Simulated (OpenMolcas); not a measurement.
# Multiconfigurational calculation for Mn³⁺

- system: Mn³⁺, among 3 point charges of −1 e at 1.84 Å, trigonal planar (D3h), whose field is part of the energies.
- method: state-averaged SS-CASPT2, IPEA shift 0.25, imaginary shift 0.1 hartree, closed shells 3s 3p correlated, active space 4 electrons in the shell 3d, basis ANO-RCC-VDZP, DKH2 scalar Hamiltonian, spin-orbit coupling by RASSI with atomic mean-field integrals (OpenMolcas)

Key numbers:

```
                                 quantity                      value
                                  outcome                  converged
      energy of the lowest spin-free term        −1158.26798 hartree
    energy of the lowest spin-orbit level        −1158.26992 hartree
                CASPT2 correlation energy            −0.2602 hartree
largest spread among components of a term                 165.5 cm⁻¹
                  lowest reference weight                      0.947
                                 hardware  1 CPU thread, shared host
                                wall time                      8.9 s
```

Notes:

The components of ⁵E, which symmetry makes degenerate, are split by 165 cm⁻¹ in CASPT2, and those of 2 more by over 50 cm⁻¹. This is an artefact; the levels of such states rest on averages and are uncertain by about as much. Limits: point charges lack covalency, field too small at true ligand charges; small active space favours high spin, ground spin may be wrong.

The input:
```
&GATEWAY
Coord
1

Mn 0.0 0.0 0.0
Basis=ANO-RCC-VDZP
Group=NoSym
NoMove
AngMom=0.0 0.0 0.0
AMFI
XField
3 Angstrom 0
1.840000 0.000000 0.000000 -1.000000
-0.920000 1.593487 0.000000 -1.000000
-0.920000 -1.593487 0.000000 -1.000000
&SEWARD
&RASSCF
FileOrb=start.orb
Symmetry=1
Spin=5
nActEl=4 0 0
Inactive=9
Ras2=5
CIRoot=5 5 1
SDav=5
CIMx=300
Iter=120 100
PrWF=0.3
OrbListing=Nothing
MaxOrb=0
>>> COPY $Project.JobIph JOB001
&RASSCF
FileOrb=start.orb
Symmetry=1
Spin=3
nActEl=4 0 0
Inactive=9
Ras2=5
CIRoot=45 45 1
SDav=45
CIMx=300
Iter=120 100
PrWF=0.3
OrbListing=Nothing
MaxOrb=0
>>> COPY $Project.JobIph JOB002
&RASSCF
FileOrb=start.orb
Symmetry=1
Spin=1
nActEl=4 0 0
Inactive=9
Ras2=5
CIRoot=50 50 1
SDav=50
CIMx=300
Iter=120 100
PrWF=0.3
OrbListing=Nothing
MaxOrb=0
>>> COPY $Project.JobIph JOB003
&RASSI
NrOfJobIphs=3 5 45 50
1 2 3 4 5
1 2 3 4 5 6 7 8 9 10 11 12 13 14 15 16 17 18 19 20 21 22 23 24 25 26 27
28 29 30 31 32 33 34 35 36 37 38 39 40 41 42 43 44 45
1 2 3 4 5 6 7 8 9 10 11 12 13 14 15 16 17 18 19 20 21 22 23 24 25 26 27
28 29 30 31 32 33 34 35 36 37 38 39 40 41 42 43 44 45 46 47 48 49 50
IphNames
JOB001
JOB002
JOB003
EJob
SpinOrbit
DIPRint=1.0
SOCoupling=1000.0
Subsets=2
Property=9
'ANGMOM' 1 'ANGMOM' 2 'ANGMOM' 3 'MLTPL  1' 1 'MLTPL  1' 2 'MLTPL  1' 3
'AMFI' 1 'AMFI' 2 'AMFI' 3
SOProperty=3
'ANGMOM' 1 'ANGMOM' 2 'ANGMOM' 3
>>> COPY JOB001 $Project.JobIph
&CASPT2
Multistate=5 1 2 3 4 5
NoMult
Frozen=5
IPEA=0.25
Imaginary=0.1
MaxIter=60
WThr=0.0 0.3 0.05
PrWF=0.5
NoMix
>>> COPY JOB002 $Project.JobIph
&CASPT2
Multistate=45 1 2 3 4 5 6 7 8 9 10 11 12 13 14 15 16 17 18 19 20 21 22
23 24 25 26 27 28 29 30 31 32 33 34 35 36 37 38 39 40 41 42 43 44 45
NoMult
Frozen=5
IPEA=0.25
Imaginary=0.1
MaxIter=60
WThr=0.0 0.3 0.05
PrWF=0.5
NoMix
>>> COPY JOB003 $Project.JobIph
&CASPT2
Multistate=50 1 2 3 4 5 6 7 8 9 10 11 12 13 14 15 16 17 18 19 20 21 22
23 24 25 26 27 28 29 30 31 32 33 34 35 36 37 38 39 40 41 42 43 44 45 46
47 48 49 50
NoMult
Frozen=5
IPEA=0.25
Imaginary=0.1
MaxIter=60
WThr=0.0 0.3 0.05
PrWF=0.5
NoMix
```

The file start.orb holds starting orbitals from an earlier step. A driver script formed the levels outside the program, from RASSI's spin-orbit matrix and the CASPT2 energies (for multi-state variants, the effective Hamiltonian), averaged over the components of each term or state. The log and the time are those of the CASPT2 step.

Launched with:
```bash
OMP_NUM_THREADS=1 MOLCAS_MEM=1689 MOLCAS_PROJECT=a pymolcas a.inp > a.log  # once for each step of the input, in one work folder
```

Output (extracts):
```
--- CASPT2 ---
Orbital specifications:
      -----------------------

      Symmetry species                           1
                                                 a
      Frozen orbitals                            5
      Inactive orbitals                          4
      Active orbitals                            5
      Secondary orbitals                        20
      Deleted orbitals                           0
      Number of basis functions                 34
Type of calculation                        SS-CASPT2
      Fock operator                              state-specific
      IPEA shift                                 0.25
      Real shift                                 0.00
      Imaginary shift                            0.10
      The input orbitals will be transformed to quasi-canonical
Reference energy:       -1158.0077503396
      E2 (Non-variational):      -0.2605342533
      Shift correction:          -0.0000742203
      E2 (Variational):          -0.2606084736
      Total energy:           -1158.2683588132
      Residual norm:              0.0000006784
      Reference weight:           0.96088
      Contributions to the CASPT2 correlation energy
      Active & Virtual Only:         -0.0323727620
      One Inactive Excited:          -0.1271642612
      Two Inactive Excited:          -0.1009972301
Reference energy:       -1158.0077503371
      E2 (Non-variational):      -0.2597818556
      Shift correction:          -0.0000727303
      E2 (Variational):          -0.2598545859
      Total energy:           -1158.2676049229
      Residual norm:              0.0000005386
      Reference weight:           0.96120
      Contributions to the CASPT2 correlation energy
      Active & Virtual Only:         -0.0320077730
      One Inactive Excited:          -0.1268054430
      Two Inactive Excited:          -0.1009686396
::    CASPT2 Root  1     Total energy:  -1158.26835881
::    CASPT2 Root  2     Total energy:  -1158.26760492
::    CASPT2 Root  3     Total energy:  -1158.24588986
::    CASPT2 Root  4     Total energy:  -1158.24588987
::    CASPT2 Root  5     Total energy:  -1158.24194466
--- CASPT2 ---
Orbital specifications:
      -----------------------

      Symmetry species                           1
                                                 a
      Frozen orbitals                            5
      Inactive orbitals                          4
      Active orbitals                            5
      Secondary orbitals                        20
      Deleted orbitals                           0
      Number of basis functions                 34
Type of calculation                        SS-CASPT2
      Fock operator                              state-specific
      IPEA shift                                 0.25
      Real shift                                 0.00
      Imaginary shift                            0.10
      The input orbitals will be transformed to quasi-canonical
Reference energy:       -1157.8957758458
      E2 (Non-variational):      -0.2647467371
      Shift correction:          -0.0000821579
      E2 (Variational):          -0.2648288950
      Total energy:           -1158.1606047408
      Residual norm:              0.0000002691
      Reference weight:           0.95943
      Contributions to the CASPT2 correlation energy
      Active & Virtual Only:         -0.0324030482
      One Inactive Excited:          -0.1355759375
      Two Inactive Excited:          -0.0967677513
Reference energy:       -1157.8957758434
      E2 (Non-variational):      -0.2647604833
      Shift correction:          -0.0000825451
      E2 (Variational):          -0.2648430284
      Total energy:           -1158.1606188718
      Residual norm:              0.0000002745
      Reference weight:           0.95939
      Contributions to the CASPT2 correlation energy
      Active & Virtual Only:         -0.0324675819
      One Inactive Excited:          -0.1355318554
      Two Inactive Excited:          -0.0967610460
::    CASPT2 Root  1     Total energy:  -1158.16060474
::    CASPT2 Root  2     Total energy:  -1158.16061887
::    CASPT2 Root  3     Total energy:  -1158.16211209
::    CASPT2 Root  4     Total energy:  -1158.16211218
::    CASPT2 Root  5     Total energy:  -1158.16151069
::    CASPT2 Root  6     Total energy:  -1158.16150559
::    CASPT2 Root  7     Total energy:  -1158.16140588
::    CASPT2 Root  8     Total energy:  -1158.15882333
::    CASPT2 Root  9     Total energy:  -1158.15876704
::    CASPT2 Root 10     Total energy:  -1158.15679442
::    CASPT2 Root 11     Total energy:  -1158.15583514
::    CASPT2 Root 12     Total energy:  -1158.15578672
::    CASPT2 Root 13     Total energy:  -1158.14349068
::    CASPT2 Root 14     Total energy:  -1158.14348953
::    CASPT2 Root 15     Total energy:  -1158.15310761
::    CASPT2 Root 16     Total energy:  -1158.15309957
::    CASPT2 Root 17     Total energy:  -1158.14980246
::    CASPT2 Root 18     Total energy:  -1158.14995830
::    CASPT2 Root 19     Total energy:  -1158.14144031
::    CASPT2 Root 20     Total energy:  -1158.14166339
::    CASPT2 Root 21     Total energy:  -1158.14166338
::    CASPT2 Root 22     Total energy:  -1158.13763307
::    CASPT2 Root 23     Total energy:  -1158.13619737
::    CASPT2 Root 24     Total energy:  -1158.13619690
::    CASPT2 Root 25     Total energy:  -1158.13153801
::    CASPT2 Root 26     Total energy:  -1158.13168555
::    CASPT2 Root 27     Total energy:  -1158.12863991
::    CASPT2 Root 28     Total energy:  -1158.12844477
::    CASPT2 Root 29     Total energy:  -1158.12546997
::    CASPT2 Root 30     Total energy:  -1158.12544722
--- CASPT2 ---
Orbital specifications:
      -----------------------

      Symmetry species                           1
                                                 a
      Frozen orbitals                            5
      Inactive orbitals                          4
      Active orbitals                            5
      Secondary orbitals                        20
      Deleted orbitals                           0
      Number of basis functions                 34
Type of calculation                        SS-CASPT2
      Fock operator                              state-specific
      IPEA shift                                 0.25
      Real shift                                 0.00
      Imaginary shift                            0.10
      The input orbitals will be transformed to quasi-canonical
Reference energy:       -1157.8480390251
      E2 (Non-variational):      -0.2663162285
      Shift correction:          -0.0000860772
      E2 (Variational):          -0.2664023057
      Total energy:           -1158.1144413308
      Residual norm:              0.0000001439
      Reference weight:           0.95884
      Contributions to the CASPT2 correlation energy
      Active & Virtual Only:         -0.0317524968
      One Inactive Excited:          -0.1414981451
      Two Inactive Excited:          -0.0930655867
Reference energy:       -1157.8469775602
      E2 (Non-variational):      -0.2667839375
      Shift correction:          -0.0000866697
      E2 (Variational):          -0.2668706072
      Total energy:           -1158.1138481675
      Residual norm:              0.0000001535
      Reference weight:           0.95875
      Contributions to the CASPT2 correlation energy
      Active & Virtual Only:         -0.0317229099
      One Inactive Excited:          -0.1417765680
      Two Inactive Excited:          -0.0932844596
::    CASPT2 Root  1     Total energy:  -1158.11444133
::    CASPT2 Root  2     Total energy:  -1158.11384817
::    CASPT2 Root  3     Total energy:  -1158.11384689
::    CASPT2 Root  4     Total energy:  -1158.11083894
::    CASPT2 Root  5     Total energy:  -1158.11092722
::    CASPT2 Root  6     Total energy:  -1158.11144752
::    CASPT2 Root  7     Total energy:  -1158.11142826
::    CASPT2 Root  8     Total energy:  -1158.11107830
::    CASPT2 Root  9     Total energy:  -1158.11105555
::    CASPT2 Root 10     Total energy:  -1158.10805425
::    CASPT2 Root 11     Total energy:  -1158.10803136
::    CASPT2 Root 12     Total energy:  -1158.09419271
::    CASPT2 Root 13     Total energy:  -1158.09419288
::    CASPT2 Root 14     Total energy:  -1158.09356588
::    CASPT2 Root 15     Total energy:  -1158.09342569
::    CASPT2 Root 16     Total energy:  -1158.10656023
::    CASPT2 Root 17     Total energy:  -1158.10640653
::    CASPT2 Root 18     Total energy:  -1158.10863114
::    CASPT2 Root 19     Total energy:  -1158.10734123
::    CASPT2 Root 20     Total energy:  -1158.10733683
::    CASPT2 Root 21     Total energy:  -1158.08895019
::    CASPT2 Root 22     Total energy:  -1158.08866967
::    CASPT2 Root 23     Total energy:  -1158.09615336
::    CASPT2 Root 24     Total energy:  -1158.06910583
::    CASPT2 Root 25     Total energy:  -1158.06910595
::    CASPT2 Root 26     Total energy:  -1158.07172486
::    CASPT2 Root 27     Total energy:  -1158.06879730
::    CASPT2 Root 28     Total energy:  -1158.06899548
::    CASPT2 Root 29     Total energy:  -1158.05200207
::    CASPT2 Root 30     Total energy:  -1158.04495139
```

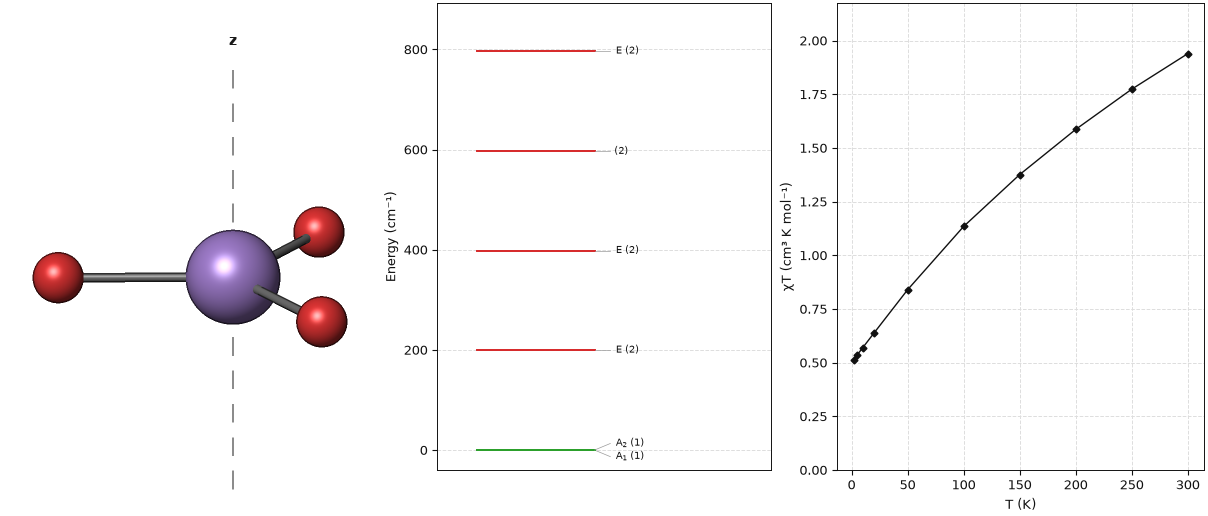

Fig. 1: Mn³⁺ (3d⁴) among 3 point charges of −1 e at 1.84 Å, arranged as: trigonal planar (D3h), with its levels and susceptibility. Labels give the representation in O, Td, D4 or D3 as the site allows (double group for half-integer spin) where it could be assigned and, in brackets, the degeneracy; spin-free states, where drawn, share the zero of the spin-orbit levels. Powder susceptibility by Van Vleck's formula. The ground level is A₁, non-degenerate, 100 % from states of spin multiplicity 5. The next level lies only 0.19 cm⁻¹ higher, so the two form a quasi-doublet; the first real gap is 199 cm⁻¹. χT is 0.515 cm³ K mol⁻¹ at 2 K and 1.94 at 300 K, an effective moment of 3.94 μB.
